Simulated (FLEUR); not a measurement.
```xyz
4
Lattice="4.2785 0.0000 0.0000 0.0000 4.2785 0.0000 0.0000 0.0000 4.2785" Properties=species:S:1:pos:R:3 pbc="T T T"
Ge    2.1392    2.1392    0.0000
Ge    2.1392    0.0000    2.1392
Ge    0.0000    2.1392    2.1392
Ga    0.0000    0.0000    0.0000
```

Space group Pm-3m; a structure from a database of computed crystals, not necessarily the ambient phase.

Theory: Kohn-Sham DFT of a periodic cell, PBE, all-electron (FLEUR).

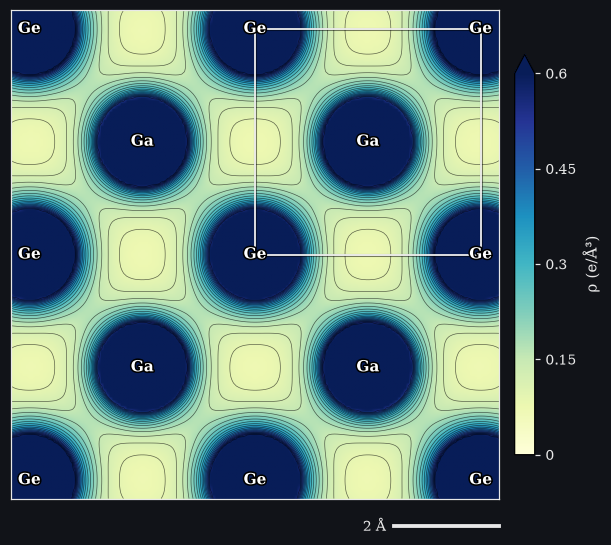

GaGe$_{3}$. Total electron density on the (001) plane of the conventional cell.

The calculation treats all electrons.

What do the fields say about this system?

Atoms in the plane: Ge and Ga. Ga–Ge (3.03 Å): ρ is about 0.17 e/Å³ halfway. Between the atoms the lowest density in this plane is 0.07 e/Å³.

The PBE band structure behind this (4 atoms in its input) took 2 min of wall time on one thread of Intel Xeon at 2.7 GHz. Launch command: `inpgen -f crystal.txt -profile fastHighL; fleur_MPI; fleur_MPI (bands)`. The host was shared with other jobs, which can slow a run.
